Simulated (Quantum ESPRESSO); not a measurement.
# How MgH2 (P4_2/mnm) screens a charge (Quantum ESPRESSO)

Aim: the relaxed cell of MgH2 (P4_2/mnm) and its electronic and static dielectric tensors, which screen a charged defect from its periodic copies.

Main program and level: Quantum ESPRESSO 7.5; Quantum ESPRESSO plane-wave DFT, PBEsol, GBRV 1.5 PBEsol potentials.

### 1. The starting structure

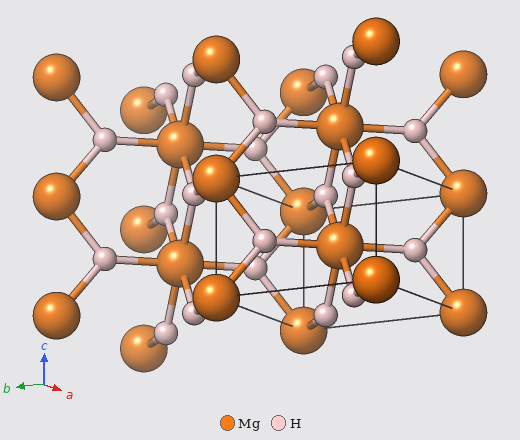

The cell as given, from a free direction (magnesium orange, hydrogen pink). 1×2×2 cells are drawn. Some periodic images of atoms are drawn too.

### 2. Relaxing cell and atoms

Linear response needs a structure at rest, so cell and atoms are relaxed first, and a last SCF run takes the basis of the final cell.

The input, pw.in:

```
&CONTROL
  calculation = 'vc-relax'
  prefix = 'pwscf'
  outdir = './tmp'
  pseudo_dir = './pseudo'
  tprnfor = .true.
  tstress = .true.
  disk_io = 'low'
  nstep = 70
  forc_conv_thr = 0.00019
  etot_conv_thr = 0.0001
/
&SYSTEM
  ibrav = 0
  nat = 6
  ntyp = 2
  ecutwfc = 40
  ecutrho = 324
  nbnd = 16
  occupations = 'fixed'
/
&ELECTRONS
  conv_thr = 6d-09
  electron_maxstep = 100
  mixing_beta = 0.5
/
&IONS
  ion_dynamics = 'bfgs'
/
&CELL
  press_conv_thr = 0.3
/
ATOMIC_SPECIES
Mg    24.3050 mg_pbesol_v1.4.uspp.F.UPF
H      1.0080 h_pbesol_v1.4.uspp.F.UPF
CELL_PARAMETERS angstrom
   4.4766940000    0.0000000000    0.0000000000
   0.0000000000    4.4766940000    0.0000000000
   0.0000000000    0.0000000000    2.9925370000
ATOMIC_POSITIONS crystal
Mg     0.5000000000    0.5000000000    0.5000000000
Mg     0.0000000000    0.0000000000    0.0000000000
H      0.6955720000    0.6955720000    0.0000000000
H      0.8044280000    0.1955720000    0.5000000000
H      0.3044280000    0.3044280000    0.0000000000
H      0.1955720000    0.8044280000    0.5000000000
K_POINTS automatic
6 6 9 0 0 0
```

The run is started by

```console
OMP_NUM_THREADS=1 mpirun -n 8 pw.x -nk 8 -in pw.in > pw.out
```

What it wrote:

```text
[shortened: banners, details of potentials and solvers, and blank lines are left out]
     Message from routine setup:
     using ibrav=0 with symmetry is DISCOURAGED, use correct ibrav instead
     K-points division:     npool     =       8
     G-vector sticks info
     bravais-lattice index     =            0
     lattice parameter (alat)  =       8.4597  a.u.
     unit-cell volume          =     404.7165 (a.u.)^3
     number of atoms/cell      =            6
     number of atomic types    =            2
     number of electrons       =        24.00
     number of Kohn-Sham states=           16
     kinetic-energy cutoff     =      40.0000  Ry
     charge density cutoff     =     324.0000  Ry
     scf convergence threshold =      6.0E-09
     mixing beta               =       0.5000
     number of iterations used =            8  plain     mixing
     energy convergence thresh.=      1.0E-04
     force convergence thresh. =      1.9E-04
     press convergence thresh. =      3.0E-01
     Exchange-correlation= SLA  PW   PSX  PSC
                           (   1   4  10   8   0   0   0)
     nstep                     =           70
     crystal axes: (cart. coord. in units of alat)
               a(1) = (   1.000000   0.000000   0.000000 )
               a(2) = (   0.000000   1.000000   0.000000 )
               a(3) = (   0.000000   0.000000   0.668470 )
     PseudoPot. # 1 for Mg read from file:
     mg_pbesol_v1.4.uspp.F.UPF
     Pseudo is Ultrasoft, Zval = 10.0
[...]
PseudoPot. # 2 for H  read from file:
     h_pbesol_v1.4.uspp.F.UPF
     Pseudo is Ultrasoft, Zval =  1.0
     atomic species   valence    mass     pseudopotential
     Mg               10.00    24.30500     Mg( 1.00)
     H                 1.00     1.00800     H ( 1.00)
     16 Sym. Ops., with inversion, found ( 8 have fractional translation)
     site n.     atom                  positions (alat units)
         1        Mg     tau(   1) = (   0.5000000   0.5000000   0.3342352  )
[...]
number of k points=    50
                       cart. coord. in units 2pi/alat
        k(    1) = (   0.0000000   0.0000000   0.0000000), wk =   0.0061728
[...]
Dense  grid:    39917 G-vectors     FFT dimensions: (  50,  50,  36)
     Smooth grid:    13875 G-vectors     FFT dimensions: (  36,  36,  24)
     starting charge      23.3995, renormalised to      24.0000
     Self-consistent Calculation
     iteration #  1     ecut=    40.00 Ry     beta= 0.50
     total energy              =    -254.88239450 Ry
     estimated scf accuracy    <       0.52918072 Ry
     iteration #  2     ecut=    40.00 Ry     beta= 0.50
[...]
total energy              =    -254.91484133 Ry
     estimated scf accuracy    <       0.00000001 Ry
     iteration #  8     ecut=    40.00 Ry     beta= 0.50
[...]
k = 0.0000 0.0000 0.0000 (  1715 PWs)   bands (ev):
   -71.4441 -71.4430 -38.4204 -38.4204 -38.4027 -38.4027 -38.3863 -38.3834
[...]
k = 0.0000 0.0000 0.1662 (  1731 PWs)   bands (ev):
   -71.4438 -71.4428 -38.4197 -38.4197 -38.4025 -38.4025 -38.3906 -38.3879
[...]
[... the bands of further k-points are left out ...]
     highest occupied, lowest unoccupied level (ev):     1.8259    5.5356
!    total energy              =    -254.91484133 Ry
     estimated scf accuracy    <          3.3E-10 Ry
[...]
convergence has been achieved in   8 iterations
     Forces acting on atoms (cartesian axes, Ry/au):
     atom    1 type  1   force =     0.00000000    0.00000000    0.00000000
[...]
Total force =     0.000439     Total SCF correction =     0.000000
          total   stress  (Ry/bohr**3)                   (kbar)     P=        2.87
   0.00000720   0.00000000   0.00000000            1.06        0.00        0.00
[...]
number of scf cycles    =   1
     number of bfgs steps    =   0
     enthalpy           new  =    -254.9148413296 Ry
     new trust radius        =       0.0044436456 bohr
[...]
new unit-cell volume =    405.30942 a.u.^3 (    60.06066 Ang^3 )
[...]
CELL_PARAMETERS (angstrom)
   4.477499991   0.000000000   0.000000000
[...]
ATOMIC_POSITIONS (crystal)
Mg               0.5000000000        0.5000000000        0.5000000000
[...]
Self-consistent Calculation
[...]
k = 0.0000 0.0000 0.0000 (  1715 PWs)   bands (ev):
[...]
k = 0.0000 0.0000 0.1654 (  1731 PWs)   bands (ev):
[...]
[... the bands of further k-points are left out ...]
     highest occupied, lowest unoccupied level (ev):     1.8095    5.4822
!    total energy              =    -254.91488473 Ry
[...]
convergence has been achieved in   3 iterations
     Forces acting on atoms (cartesian axes, Ry/au):
[...]
Total force =     0.000171     Total SCF correction =     0.000000
          total   stress  (Ry/bohr**3)                   (kbar)     P=       -0.28
[...]
number of scf cycles    =   6
     number of bfgs steps    =   5
     enthalpy           old  =    -254.9148838695 Ry
     enthalpy           new  =    -254.9148847285 Ry
     CASE: enthalpy          _new < enthalpy          _old
     new trust radius        =       0.0016923878 bohr
[...]
new unit-cell volume =    406.47791 a.u.^3 (    60.23381 Ang^3 )
[...]
CELL_PARAMETERS (angstrom)
[...]
ATOMIC_POSITIONS (crystal)
[...]
Self-consistent Calculation
[...]
k = 0.0000 0.0000 0.0000 (  1747 PWs)   bands (ev):
   -71.4852 -71.4841 -38.4619 -38.4619 -38.4430 -38.4430 -38.4276 -38.4247
[...]
k = 0.0000 0.0000 0.1654 (  1731 PWs)   bands (ev):
   -71.4848 -71.4839 -38.4612 -38.4612 -38.4428 -38.4428 -38.4317 -38.4290
[...]
[... the bands of further k-points are left out ...]
     highest occupied, lowest unoccupied level (ev):     1.8154    5.4859
!    total energy              =    -254.91488577 Ry
[...]
convergence has been achieved in   8 iterations
     Forces acting on atoms (cartesian axes, Ry/au):
     atom    1 type  1   force =     0.00000000    0.00000000    0.00000000
[...]
Total force =     0.000100     Total SCF correction =     0.000000
          total   stress  (Ry/bohr**3)                   (kbar)     P=       -0.04
  -0.00000016   0.00000000   0.00000000           -0.02        0.00        0.00
[...]
JOB DONE.
```

Run time: 33 s. Hardware: 8 MPI ranks of Arm Neoverse N1, shared host; peak memory 0.67 GiB.

The volume goes from 59.97 to 60.23 Å³, a change of 0.4 %.

### 3. Response to a field and to displacements

After an SCF run on the relaxed cell, ph.x solves the response to a uniform field (electronic tensor, Born charges) and to each displacement at the zone centre; dynmat.x imposes the sum rule and adds the polar modes' share, which gives the static tensor.

The input, pw.in:

```
&CONTROL
  calculation = 'scf'
  prefix = 'pwscf'
  outdir = './tmp'
  pseudo_dir = './pseudo'
  tprnfor = .true.
  disk_io = 'low'
/
&SYSTEM
  ibrav = 0
  nat = 6
  ntyp = 2
  ecutwfc = 40
  ecutrho = 324
  nbnd = 16
  occupations = 'fixed'
/
&ELECTRONS
  conv_thr = 6d-09
  electron_maxstep = 100
  mixing_beta = 0.5
/
ATOMIC_SPECIES
Mg    24.3050 mg_pbesol_v1.4.uspp.F.UPF
H      1.0080 h_pbesol_v1.4.uspp.F.UPF
CELL_PARAMETERS angstrom
   4.4751710996    0.0000000000    0.0000000000
   0.0000000000    4.4751710996    0.0000000000
   0.0000000000    0.0000000000    3.0076067803
ATOMIC_POSITIONS crystal
Mg     0.5000000000    0.5000000000    0.5000000000
Mg     0.0000000000    0.0000000000    0.0000000000
H      0.6955589033    0.6955589033    0.0000000000
H      0.8044410967    0.1955589033    0.5000000000
H      0.3044410967    0.3044410967    0.0000000000
H      0.1955589033    0.8044410967    0.5000000000
K_POINTS automatic
6 6 8 0 0 0
```

The input, ph.in:

```
dielectric tensors
&INPUTPH
  prefix = 'pwscf'
  outdir = './tmp'
  tr2_ph = 1d-15
  epsil = .true.
  trans = .true.
  fildyn = 'dyn'
  alpha_mix(1) = 0.5
/
0.0 0.0 0.0
```

The input, dynmat.in:

```
&INPUT
  fildyn = 'dyn'
  asr = 'crystal'
  lperm = .true.
/
```

The run is started by

```console
OMP_NUM_THREADS=1 mpirun -n 8 pw.x -nk 8 -in pw.in > pw.out
OMP_NUM_THREADS=1 mpirun -n 8 ph.x -nk 8 -in ph.in > ph.out
OMP_NUM_THREADS=1 dynmat.x -in dynmat.in > dynmat.out
```

What it wrote:

```text
[shortened: banners, details of potentials and solvers, and blank lines are left out]
[banner, memory and clock lines left out]
     ./tmp/pwscf.save/
     IMPORTANT: XC functional enforced from input :
     Exchange-correlation= PBESOL
                           (   1   4  10   8   0   0   0)
     Any further DFT definition will be discarded
     Please, verify this is what you really want
     G-vector sticks info
     Number and degeneracy of irreps per q-point
       N         xq(1)         xq(2)         xq(3)   N irreps
       1   0.000000000   0.000000000   0.000000000      13
        1   1   1   1   2   1   1   1   1   2   2   2   2
     Calculation of q =    0.0000000   0.0000000   0.0000000
     dielectric tensors
     bravais-lattice index     =            0
     lattice parameter (alat)  =       8.4568  a.u.
     unit-cell volume          =     406.4779 (a.u.)^3
     number of atoms/cell      =            6
     number of atomic types    =            2
     kinetic-energy cut-off    =      40.0000  Ry
     charge density cut-off    =     324.0000  Ry
     convergence threshold     =      1.0E-15
     beta                      =       0.5000
     number of iterations used =            4
     Exchange-correlation= PBESOL
                           (   1   4  10   8   0   0   0)
     crystal axes: (cart. coord. in units of alat)
               a(1) = (  1.0000  0.0000  0.0000 )
               a(2) = (  0.0000  1.0000  0.0000 )
               a(3) = (  0.0000  0.0000  0.6721 )
     Atoms inside the unit cell:
     site n.  atom      mass           positions (alat units)
        1  Mg     24.3050   tau(    1) = (    0.50000    0.50000    0.33603  )
        2  Mg     24.3050   tau(    2) = (    0.00000    0.00000    0.00000  )
        3  H       1.0080   tau(    3) = (    0.69556    0.69556    0.00000  )
        4  H       1.0080   tau(    4) = (    0.80444    0.19556    0.33603  )
        5  H       1.0080   tau(    5) = (    0.30444    0.30444    0.00000  )
        6  H       1.0080   tau(    6) = (    0.19556    0.80444    0.33603  )
     Computing dynamical matrix for
                    q = (   0.0000000   0.0000000   0.0000000 )
     17 Sym.Ops. (with q -> -q+G )
     G cutoff =  586.9516  (  40093 G-vectors)     FFT grid: ( 50, 50, 36)
     G cutoff =  289.8526  (  13923 G-vectors)  smooth grid: ( 36, 36, 24)
     number of k points=    50
                       cart. coord. in units 2pi/alat
        k(    1) = (   0.0000000   0.0000000   0.0000000), wk =   0.0069444
[... left out ...]
     PseudoPot. # 1 for Mg read from file:
     mg_pbesol_v1.4.uspp.F.UPF
     Pseudo is Ultrasoft, Zval = 10.0
[...]
PseudoPot. # 2 for H  read from file:
     h_pbesol_v1.4.uspp.F.UPF
     Pseudo is Ultrasoft, Zval =  1.0
     Mode symmetry, D_4h(4/mmm) point group:
     Electric field:
     Dielectric constant
     Born effective charges as d Force / d E
     Atomic displacements:
     There are   13 irreducible representations
     Representation     1      1 modes -  To be done
     Representation     2      1 modes -  To be done
     Representation     3      1 modes -  To be done
     Representation     4      1 modes -  To be done
[... left out ...]
      E*z (        0.00000        0.00000        1.95237 )
           atom    2  Mg    Mean Z*:        1.88538
      E*x (        1.85189        0.12216        0.00000 )
      E*y (        0.12216        1.85189        0.00000 )
      E*z (        0.00000        0.00000        1.95237 )
           atom    3  H     Mean Z*:       -0.94269
      E*x (       -0.92594       -0.21814        0.00000 )
      E*y (       -0.21814       -0.92594        0.00000 )
      E*z (       -0.00000       -0.00000       -0.97619 )
           atom    4  H     Mean Z*:       -0.94269
      E*x (       -0.92594        0.21814        0.00000 )
      E*y (        0.21814       -0.92594        0.00000 )
      E*z (        0.00000        0.00000       -0.97619 )
           atom    5  H     Mean Z*:       -0.94269
      E*x (       -0.92594       -0.21814        0.00000 )
      E*y (       -0.21814       -0.92594        0.00000 )
      E*z (       -0.00000        0.00000       -0.97619 )
           atom    6  H     Mean Z*:       -0.94269
      E*x (       -0.92594        0.21814        0.00000 )
      E*y (        0.21814       -0.92594        0.00000 )
      E*z (        0.00000        0.00000       -0.97619 )
     Representation #   1 mode #   1
     Self-consistent Calculation
[... left out ...]
     Self-consistent Calculation
[... left out ...]
     Self-consistent Calculation
[... left out ...]
     Self-consistent Calculation
[... left out ...]
          Dielectric constant in cartesian axis
          (       4.165450145       0.000000000       0.000000000 )
          (       0.000000000       4.165450145       0.000000000 )
          (       0.000000000       0.000000000       4.216315620 )
[... left out ...]
     freq (    1) =      -0.973380 [THz] =     -32.468466 [cm-1]
     freq (    2) =      -0.516869 [THz] =     -17.240896 [cm-1]
     freq (    3) =      -0.516869 [THz] =     -17.240896 [cm-1]
     freq (    4) =       5.340019 [THz] =     178.123862 [cm-1]
     freq (    5) =       7.151552 [THz] =     238.550101 [cm-1]
     freq (    6) =       8.878326 [THz] =     296.149087 [cm-1]
     freq (    7) =       8.878326 [THz] =     296.149087 [cm-1]
     freq (    8) =      14.662917 [THz] =     489.102251 [cm-1]
     freq (    9) =      14.662917 [THz] =     489.102251 [cm-1]
     freq (   10) =      22.143966 [THz] =     738.643190 [cm-1]
     freq (   11) =      26.394028 [THz] =     880.410011 [cm-1]
     freq (   12) =      29.670588 [THz] =     989.704276 [cm-1]
     freq (   13) =      29.670588 [THz] =     989.704276 [cm-1]
     freq (   14) =      33.649704 [THz] =    1122.433321 [cm-1]
     freq (   15) =      36.237634 [THz] =    1208.757371 [cm-1]
     freq (   16) =      36.237634 [THz] =    1208.757371 [cm-1]
     freq (   17) =      39.314935 [THz] =    1311.405065 [cm-1]
     freq (   18) =      44.178891 [THz] =    1473.649171 [cm-1]
[... left out ...]
     freq (   1-   1) =        -32.5  [cm-1]   --> A_2u X_4' M_4'  I
     freq (   2-   3) =        -17.2  [cm-1]   --> E_u  X_5' M_5'  I
     freq (   4-   4) =        178.1  [cm-1]   --> B_1u X_2' M_2'
     freq (   5-   5) =        238.6  [cm-1]   --> B_1g X_2  M_2   R
     freq (   6-   7) =        296.1  [cm-1]   --> E_u  X_5' M_5'  I
     freq (   8-   9) =        489.1  [cm-1]   --> E_u  X_5' M_5'  I
     freq (  10-  10) =        738.6  [cm-1]   --> A_2g X_4  M_4
     freq (  11-  11) =        880.4  [cm-1]   --> A_2u X_4' M_4'  I
     freq (  12-  13) =        989.7  [cm-1]   --> E_g  X_5  M_5   R
     freq (  14-  14) =       1122.4  [cm-1]   --> B_1u X_2' M_2'
     freq (  15-  16) =       1208.8  [cm-1]   --> E_u  X_5' M_5'  I
     freq (  17-  17) =       1311.4  [cm-1]   --> A_1g X_1  M_1   R
     freq (  18-  18) =       1473.6  [cm-1]   --> B_2g X_3  M_3   R
```

Wall time 5.1 min (8 MPI ranks); peak memory 0.77 GiB.

dynmat.x ends with

```
# mode   [cm-1]    [THz]      IR
    1     -0.00   -0.0000    0.0000
    2     -0.00   -0.0000    0.0000
    3      0.00    0.0000    0.0000
    4    178.12    5.3400    0.0000
    5    238.55    7.1516    0.0000
    6    296.08    8.8763    0.5196
    7    296.08    8.8763    0.5196
    8    485.53   14.5559   43.6445
    9    485.53   14.5559   43.6445
   10    738.64   22.1440    0.0000
   11    877.30   26.3009   94.4799
   12    989.70   29.6706    0.0000
   13    989.70   29.6706    0.0000
   14   1122.43   33.6497    0.0000
   15   1207.22   36.1915   45.2255
   16   1207.22   36.1915   45.2255
   17   1311.41   39.3149    0.0000
   18   1473.65   44.1789    0.0000

Electronic dielectric permittivity tensor (relative, adimensional)
         4.165450    0.000000    0.000000
         0.000000    4.165450    0.000000
         0.000000    0.000000    4.216316

 ... with zone-center polar mode contributions
        12.029577    0.000000    0.000000
         0.000000   12.029577   -0.000000
         0.000000   -0.000000    8.562952
```

Electronic dielectric tensor:

```
4.17 0.00 0.00
0.00 4.17 0.00
0.00 0.00 4.22
```

Static dielectric tensor:

```
12.03  0.00  0.00
 0.00 12.03  0.00
 0.00  0.00  8.56
```

Optical modes at the zone centre without the long-range field (cm⁻¹): 178, 239, 296, 296, 486, 486, 739, 877, 990, 990, 1122, 1207, 1207, 1311, 1474.

### 4. What came out

```json
{"electronic dielectric constant, mean": "4.18", "static dielectric constant, mean": "10.87", "lowest optical mode": "178 cm⁻¹", "highest optical mode without the long-range field": "1474 cm⁻¹"}
```

**Reading.** The electrons alone screen by 4.18 on average and the ions raise this to 10.87, so the ions give 62 % of the static constant. The static tensor is anisotropic, from 8.56 to 12.03. All optical modes are real, so the cell is stable against zone-centre distortions; other wavevectors weren't tested. Before the sum rule the lowest modes stood at -32 cm⁻¹, a measure of the numerical error of soft modes. A semilocal functional tends to give too large an electronic constant, the mesh wasn't converged for it, and all is harmonic and at 0 K.

[Logs are printed without paths, hosts, clocks, repeated set-up lines and the standing remarks that a program may print on its own settings, such as how far it seeks lower states.]

[Hosts, paths, dates, database ids (printed as entryN), source tags and the programs' standing remarks are cut or masked in the printed files.]
